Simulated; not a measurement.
Single-point calculation, with input and output: Ti$_{3}$O$_{5}$ (part 1 of 2)

Ti$_{3}$O$_{5}$ (C2/c, 16 atoms in the cell), computed with DFT r2SCAN, scalar-relativistic, plane waves, PAW, spin-polarised.

The structure derives from an entry of the Crystallography Open Database. It belongs to a series of runs on one base structure; here: structure reported for this formula (C2/c, No. 15). Figures and captions count atoms from 1; the log counts them from 0 in places.

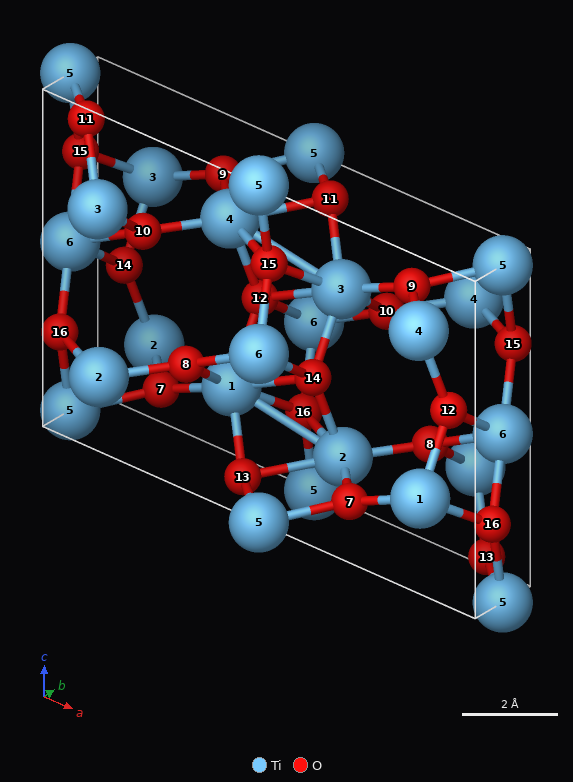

The structure (ball-and-stick view of the cell 2 times as large as that of the calculation, set on its symmetry axes, seen slightly off an axis; atoms are numbered from 1 in the order of the input). An atom can appear more than once, as a periodic image.

**Input file**
```yaml
crystal:
  lattice:
    - [5.0574973894, -2.53695, 0.0]
    - [5.0574973894, 2.53695, 0.0]
    - [-2.6939770343, 0.0, 6.6572836716]
  atoms:
    - { symbol: Ti, position: [0.8588, 0.884, 0.2814], spin: 1.0 }
    - { symbol: Ti, position: [0.116, 0.1412, 0.2186], spin: 1.0 }
    - { symbol: Ti, position: [0.1412, 0.116, 0.7186], spin: 1.0 }
    - { symbol: Ti, position: [0.884, 0.8588, 0.7814], spin: 1.0 }
    - { symbol: Ti, position: [0.5, 0.5, 0.0], spin: 1.0 }
    - { symbol: Ti, position: [0.5, 0.5, 0.5], spin: 1.0 }
    - { symbol: O, position: [0.5244, 0.8536, 0.1542] }
    - { symbol: O, position: [0.1464, 0.4756, 0.3458] }
    - { symbol: O, position: [0.4756, 0.1464, 0.8458] }
    - { symbol: O, position: [0.8536, 0.5244, 0.6542] }
    - { symbol: O, position: [0.9245, 0.2375, 0.9433] }
    - { symbol: O, position: [0.7625, 0.0755, 0.5567] }
    - { symbol: O, position: [0.0755, 0.7625, 0.0567] }
    - { symbol: O, position: [0.2375, 0.9245, 0.4433] }
    - { symbol: O, position: [0.3123, 0.6877, 0.75] }
    - { symbol: O, position: [0.6877, 0.3123, 0.25] }
basis:
  ecutwfc: 500
kpoints:
  mp_grid: { grid: [4, 4, 4] }
hamiltonian:
  xc: r2scan
scf:
  occupations: { method: gaussian, width: 0.1 }
  lower_state_search: "off"
output:
  forces: true
  stress: true
  eigenvalues: true
  populations: true
magnetization:
  spin_polarized: true
```

Run as:
```bash
dft run input.yaml --threads 1 --pin off --max-ram 3072MiB --backend cpu --events-out ev --progress --plain --runs-dir out
```

**Output**
```
Engine: dft, aarch64-unknown-linux-gnu
Pseudopotentials: kind: paw
Pseudopotential: Ti, paw, valence charge 12, recommended cutoff 500 eV (meta_gga), Ti.paw
Pseudopotential: O, paw, valence charge 6, recommended cutoff 500 eV (meta_gga), O.paw
Functional definition: r2SCAN
  parameter k0 = 0.174
  parameter k1 = 0.065
  parameter a1 = 4.9479
  exchange = r2scan_x(k0 = k0, k1 = k1, a1 = a1)
  correlation = r2scan_c
Crystal: 16 atoms, lattice volume = 170.834 Å³
Basis set: ecut = 500 eV, 4333 PW (Γ), exchange–correlation on 180×180×216 points (64 copies of the dense FFT grid, shifted against one another)
Bands: 85, of which v1, the nominal top of the filled ones, is band 66 counted from 1 (65 counted from 0)
Symmetry: 4 space group operations
Space group: C2/c (ITA 15), of the structure as read, at distance tolerance 5.5e-5 Å
Magnetic group: BNS 15.85 (UNI 92), of the structure as read, at distance tolerance 5.5e-5 Å
k-points: 24 of 64
Non-local potential: Ti, projectors of the file, l = 0: 3, l = 1: 2, l = 2: 3, l = 3: 1
Non-local potential: O, projectors of the file, l = 0: 2, l = 1: 2, l = 2: 1
PAW form: soft (Blöchl's): semilocal exchange-correlation on the pseudo side does not see the compensation charge
PAW frozen core: Ti, regenerated for the run's functional (the file was generated under x = pbe(κ = 0.804, μ = 0.2195149727645171), c = pbe(β = 0.06672455060314922))
PAW frozen core: O, regenerated for the run's functional (the file was generated under x = pbe(κ = 0.804, μ = 0.2195149727645171), c = pbe(β = 0.06672455060314922))
PAW one-centre angular grid: Ti, 590 points (default); XC on 160 Gauss nodes
PAW one-centre angular grid: O, 302 points (default); XC on 160 Gauss nodes
Initial density: superposition of atomic densities (chi_scale 0.1, normalization cell, long waves kept (reshape's long-wave potential 0.01 eV rms))
Starting moments: Σ|m| = 6 μB on 6 of 16 sites
Initial wavefunctions: pseudopotential atomic-orbital guess
Functional: x = r2scan, c = r2scan; τ floored in thin density (d = 2e-4 eV/Å³)
SCF iter   1: F=-20736.226083 eV  HF=-20736.069448 eV  |F-HF|=1.57e-1  |Δ(HF+E_count)|=         —  Δρ=4.03e-2 (↑2.99e-2 ↓4.03e-2)  dr2=5.22e0  dr2_τ=3.20e-1  dr2_m=8.55e-1  M=3.557 μB ∫|m|=4.237 μB  β_m=0.30  ethr=3.10e-3  ⟨swp⟩=5.4  Hψ=15457  notcnv=0
preconditioner: auto → Kerker (q_TF=auto, 2.614 Å⁻¹)  [metal: Δε(μ)=0.010 eV  Ē_g=10.738 eV  σ=0.100 eV  W_gap=0.06  n_scr=48 (ndim 8)  ℏωp=26.0 eV  f_vac=0.000  D(μ)=11.43/eV (n_scr^D=114)]
spin=Collinear: Kerker preconditioning applied to the charge; magnetization (m = ρ↑ − ρ↓) channel mixes plain (no charge-response kernel on spin).
SCF iter   2: F=-20736.887773 eV  HF=-20737.008517 eV  |F-HF|=1.21e-1  |Δ(HF+E_count)|=   9.39e-1  Δρ=2.98e-2 (↑2.28e-2 ↓2.98e-2)  dr2=3.23e0  dr2_τ=4.21e-2  dr2_m=4.27e-1  M=3.632 μB ∫|m|=4.266 μB  β_m=0.30  ethr=3.10e-3  ⟨swp⟩=2.0  Hψ=5318  notcnv=0  defer=415  κ⁻¹=1.0e0(r=1)
SCF iter   3: F=-20737.389766 eV  HF=-20737.509462 eV  |F-HF|=1.20e-1  |Δ(HF+E_count)|=   5.01e-1  Δρ=1.72e-2 (↑1.49e-2 ↓1.72e-2)  dr2=8.27e-1  dr2_τ=2.32e-2  dr2_m=2.42e-1  M=3.597 μB ∫|m|=4.201 μB  β_m=0.30  ethr=2.45e-3  ⟨swp⟩=2.0  Hψ=6370  notcnv=0  defer=415  κ⁻¹=3.6e-2(r=2)
SCF iter   4: F=-20737.582238 eV  HF=-20737.606595 eV  |F-HF|=2.44e-2  |Δ(HF+E_count)|=   9.71e-2  Δρ=1.17e-2 (↑1.17e-2 ↓1.16e-2)  dr2=3.95e-1  dr2_τ=7.91e-3  dr2_m=1.48e-1  M=3.563 μB ∫|m|=4.107 μB  β_m=0.30  ethr=6.26e-4  ⟨swp⟩=2.0  Hψ=4292  notcnv=0  defer=415  κ⁻¹=2.5e-2(r=3)
SCF iter   5: F=-20737.668420 eV  HF=-20737.622127 eV  |F-HF|=4.63e-2  |Δ(HF+E_count)|=   1.55e-2  Δρ=1.01e-2 (↑1.01e-2 ↓6.68e-3)  dr2=1.08e-1  dr2_τ=4.81e-3  dr2_m=9.21e-2  M=3.518 μB ∫|m|=4.018 μB  β_m=0.30  ethr=2.99e-4  ⟨swp⟩=2.1  Hψ=5736  notcnv=0  defer=411  κ⁻¹=2.6e-3(r=4)
SCF iter   6: F=-20737.687398 eV  HF=-20737.659853 eV  |F-HF|=2.75e-2  |Δ(HF+E_count)|=   3.77e-2  Δρ=6.74e-3 (↑6.74e-3 ↓5.75e-3)  dr2=5.64e-2  dr2_τ=2.09e-3  dr2_m=5.02e-2  M=3.514 μB ∫|m|=3.998 μB  β_m=0.30  ethr=8.15e-5  ⟨swp⟩=2.3  Hψ=6080  notcnv=0  defer=415  κ⁻¹=1.3e-3(r=5)
SCF iter   7: F=-20737.706647 eV  HF=-20737.685701 eV  |F-HF|=2.09e-2  |Δ(HF+E_count)|=   2.58e-2  Δρ=4.68e-3 (↑4.19e-3 ↓4.68e-3)  dr2=9.86e-3  dr2_τ=9.82e-4  dr2_m=2.78e-2  M=3.521 μB ∫|m|=3.983 μB  β_m=0.30  ethr=4.28e-5  ⟨swp⟩=2.1  Hψ=6155  notcnv=0  defer=412  κ⁻¹=2.3e-4(r=6)
SCF iter   8: F=-20737.712580 eV  HF=-20737.698657 eV  |F-HF|=1.39e-2  |Δ(HF+E_count)|=   1.30e-2  Δρ=3.45e-3 (↑3.45e-3 ↓3.16e-3)  dr2=1.30e-3  dr2_τ=4.59e-4  dr2_m=1.67e-2  M=3.520 μB ∫|m|=3.962 μB  β_m=1.20  ethr=7.47e-6  ⟨swp⟩=2.3  Hψ=7417  notcnv=0  defer=408
Mixer restart at iter 8: flushing history
spin-set hold released at iteration 8 (site moments contracting): the magnetisation degrees of freedom join the quasi-Newton model from the next iteration; the mixer history was flushed
SCF iter   9: F=-20737.718693 eV  HF=-20737.710000 eV  |F-HF|=8.69e-3  |Δ(HF+E_count)|=   1.13e-2  Δρ=1.58e-3 (↑1.58e-3 ↓9.44e-4)  dr2=2.12e-3  dr2_τ=1.13e-4  dr2_m=1.80e-3  M=3.599 μB ∫|m|=4.006 μB  β_m=1.20  ethr=9.83e-7  ⟨swp⟩=2.1  Hψ=7131  notcnv=0  defer=408  κ⁻¹=1.0e0(r=1)
SCF iter  10: F=-20737.720034 eV  HF=-20737.715130 eV  |F-HF|=4.90e-3  |Δ(HF+E_count)|=   5.13e-3  Δρ=1.22e-3 (↑1.22e-3 ↓6.21e-4)  dr2=2.34e-3  dr2_τ=5.23e-5  dr2_m=4.81e-4  M=3.646 μB ∫|m|=4.045 μB  β_m=1.20  ethr=9.83e-7  ⟨swp⟩=2.0  Hψ=7015  notcnv=0  defer=408  κ⁻¹=1.3e-2(r=2)
SCF iter  11: F=-20737.721162 eV  HF=-20737.717689 eV  |F-HF|=3.47e-3  |Δ(HF+E_count)|=   2.56e-3  Δρ=9.82e-4 (↑9.82e-4 ↓6.18e-4)  dr2=1.82e-3  dr2_τ=2.67e-5  dr2_m=1.95e-4  M=3.683 μB ∫|m|=4.075 μB  β_m=1.20  ethr=9.83e-7  ⟨swp⟩=2.1  Hψ=6796  notcnv=0  defer=408  κ⁻¹=5.9e-3(r=3)
SCF iter  12: F=-20737.722040 eV  HF=-20737.720534 eV  |F-HF|=1.51e-3  |Δ(HF+E_count)|=   2.84e-3  Δρ=6.65e-4 (↑6.65e-4 ↓4.72e-4)  dr2=9.93e-4  dr2_τ=1.10e-5  dr2_m=6.04e-5  M=3.725 μB ∫|m|=4.111 μB  β_m=1.20  ethr=9.83e-7  ⟨swp⟩=2.3  Hψ=7180  notcnv=0  defer=408  κ⁻¹=1.6e-3(r=4)
SCF iter  13: F=-20737.722481 eV  HF=-20737.722541 eV  |F-HF|=5.95e-5  |Δ(HF+E_count)|=   2.01e-3  Δρ=4.27e-4 (↑4.27e-4 ↓2.05e-4)  dr2=5.04e-4  dr2_τ=8.30e-6  dr2_m=5.07e-5  M=3.782 μB ∫|m|=4.161 μB  β_m=1.20  ethr=7.52e-7  ⟨swp⟩=2.0  Hψ=7059  notcnv=0  defer=408  κ⁻¹=5.1e-4(r=5)
SCF iter  14: F=-20737.722825 eV  HF=-20737.722587 eV  |F-HF|=2.38e-4  |Δ(HF+E_count)|=   4.61e-5  Δρ=1.48e-4 (↑1.48e-4 ↓1.43e-4)  dr2=6.85e-5  dr2_τ=1.39e-6  dr2_m=9.55e-7  M=3.809 μB ∫|m|=4.186 μB  β_m=1.20  ethr=3.82e-7  ⟨swp⟩=2.0  Hψ=6800  notcnv=0  defer=408  κ⁻¹=1.8e-4(r=6)
SCF iter  15: F=-20737.722806 eV  HF=-20737.722730 eV  |F-HF|=7.64e-5  |Δ(HF+E_count)|=   1.43e-4  Δρ=1.11e-4 (↑1.11e-4 ↓1.06e-4)  dr2=3.17e-5  dr2_τ=8.65e-7  dr2_m=5.41e-6  M=3.813 μB ∫|m|=4.193 μB  β_m=1.20  ethr=5.19e-8  ⟨swp⟩=2.0  Hψ=5923  notcnv=0  defer=409  κ⁻¹=1.3e-4(r=7)
SCF iter  16: F=-20737.722838 eV  HF=-20737.722825 eV  |F-HF|=1.36e-5  |Δ(HF+E_count)|=   9.49e-5  Δρ=5.68e-5 (↑5.68e-5 ↓4.94e-5)  dr2=9.48e-6  dr2_τ=1.68e-7  dr2_m=1.12e-6  M=3.829 μB ∫|m|=4.213 μB  β_m=1.20  ethr=2.40e-8  ⟨swp⟩=2.0  Hψ=6865  notcnv=0  defer=409  κ⁻¹=5.1e-5(r=8)
SCF iter  17: F=-20737.722846 eV  HF=-20737.722842 eV  |F-HF|=4.41e-6  |Δ(HF+E_count)|=   1.68e-5  Δρ=4.01e-5 (↑4.01e-5 ↓3.76e-5)  dr2=4.67e-6  dr2_τ=6.79e-8  dr2_m=5.77e-7  M=3.836 μB ∫|m|=4.223 μB  β_m=1.20  ethr=7.18e-9  ⟨swp⟩=2.0  Hψ=6866  notcnv=0  defer=409  κ⁻¹=6.7e-4(r=8)
SCF iter  18: F=-20737.722849 eV  HF=-20737.722846 eV  |F-HF|=2.94e-6  |Δ(HF+E_count)|=   4.32e-6  Δρ=2.42e-5 (↑2.42e-5 ↓2.26e-5)  dr2=2.05e-6  dr2_τ=2.89e-8  dr2_m=6.36e-8  M=3.841 μB ∫|m|=4.229 μB  β_m=1.20  ethr=3.53e-9  ⟨swp⟩=2.0  Hψ=6860  notcnv=0  defer=409  κ⁻¹=3.4e-4(r=8)
SCF iter  19: F=-20737.722850 eV  HF=-20737.722849 eV  |F-HF|=8.31e-7  |Δ(HF+E_count)|=   3.00e-6  Δρ=1.08e-5 (↑1.07e-5 ↓1.08e-5)  dr2=3.51e-7  dr2_τ=8.79e-9  dr2_m=8.72e-9  M=3.844 μB ∫|m|=4.232 μB  β_m=1.20  ethr=1.56e-9  ⟨swp⟩=2.0  Hψ=6881  notcnv=0  defer=409  κ⁻¹=1.1e-4(r=8)
SCF iter  20: F=-20737.722850 eV  HF=-20737.722850 eV  |F-HF|=1.31e-7  |Δ(HF+E_count)|=   8.28e-7  Δρ=6.60e-6 (↑6.59e-6 ↓6.60e-6)  dr2=1.30e-7  dr2_τ=2.88e-9  dr2_m=1.98e-9  M=3.843 μB ∫|m|=4.232 μB  β_m=1.20  ethr=2.66e-10  ⟨swp⟩=2.0  Hψ=6787  notcnv=0  defer=409  κ⁻¹=3.5e-5(r=8)
SCF iter  21: F=-20737.722850 eV  HF=-20737.722850 eV  |F-HF|=1.58e-8  |Δ(HF+E_count)|=   1.43e-7  Δρ=2.94e-6 (↑2.93e-6 ↓2.94e-6)  dr2=3.39e-8  dr2_τ=6.06e-10  dr2_m=1.47e-9  M=3.843 μB ∫|m|=4.232 μB  ethr=7.58e-11  ⟨swp⟩=10.3  Hψ=15279  notcnv=0
SCF 1 converged in 21 iterations: F = -20737.722850 eV  dr2 = 3.39e-8
  greatest PAW one-centre occupation: 1.002 electrons in one spin orbital (limit 2), on the Ti atom at site 4 (counted from 0), in its partial waves of l = 1
```

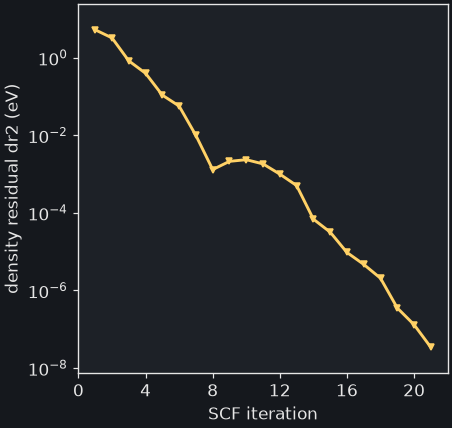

Convergence of the self-consistent field: density residual dr2 against the SCF iteration. The residual falls almost steadily, with no more than small rises.

```
this state was not tested for a lower state beside it, because the mixer in use, unlike msr1, does not test its closes by its own steps (another_mixer; see scf.mixing.algorithm and scf.lower_state_search)
SCF converged after 21 iterations
Magnetization: 3.8432 μB (67.9216 up, 64.0784 down)
Absolute magnetization: 4.2322 μB (∫|ρ↑−ρ↓|, with the PAW one-centre terms)
Spin contamination: 0.0269 ħ² per cell (⟨S²⟩ above its minimum at these occupations)
Per-site moments (μB) at R_I (Å): [(0.42122587527550587, 0.7792637118126373), (0.42122587527550553, 0.7792637118126373), (0.42122587527550587, 0.7792637118126373), (0.42122587527550576, 0.7792637118126375), (0.49836047030701325, 0.8239982487463864), (0.4983604703070135, 0.8239982487463864), (-0.025051428065788663, 0.7792637118126373), (-0.02505142806578863, 0.7792637118126373), (-0.025051428065788688, 0.7792637118126373), (-0.025051428065788722, 0.7792637118126375), (-0.007227503085393831, 0.8208399573155449), (-0.007227503085393758, 0.8208399573155452), (-0.007227503085393816, 0.8208399573155455), (-0.007227503085393882, 0.8208399573155452), (-0.008358486466529029, 0.8383568259568679), (-0.008358486466528986, 0.8383568259568679)]
Free energy (F): -20737.722850 eV
Harris-Foulkes:  -20737.722850 eV  (|F-HF|=1.58e-8)
Internal energy: -20737.678981 eV  (E = F + TS)
E sigma→0 (E₀):  -20737.700915 eV
Entropy (-TS):   -0.043869 eV (-2.742 meV/atom)
Fermi energy:    12.329024 eV
--- Per-component energies (eV) ---
  E_band       = -1194.752764
  E_kinetic    = 3407.799388
  E_local      = -8700.184473  (includes V_loc(G=0)·N_el)
  E_nonlocal   = 503.323395
  E_hartree    = 3387.547299
  E_xc         = -1300.762667
  E_vxc        = -1866.108690  (∫ρ·V_xc dr)
  E_paw        = -7933.725444  (= ΣΔE_a)
  E_vpaw       = -1437.555400  (= ΣTr[D̂ρ^β])
  E_aug_tail   = 0.010705  (compensation charges beyond the density's cutoff)
  E_vtau       = 122.869921  (kinetic-family band-sum trace: ∫τ·v_τ [+ j·A + Jᵃ·Aᵃ] dr)
  E_ewald      = -10099.847033
  E_core_change = -1.840152  (= ΣΔE_core)
  E_smearing   = -0.043869  (= −TS)
  E_closure    = 0.000000  (closes the sum)
  Σ components = -20737.722850   (vs F -20737.722850, Δ=0.00e0)
```

Run time: a run of the r2SCAN single point behind this (16 atoms in its input) took 4.1 min of wall time on one thread of Arm Neoverse V2, with a peak memory of 1.3 GiB. The host was shared, so the time is rough. The program was a development build.
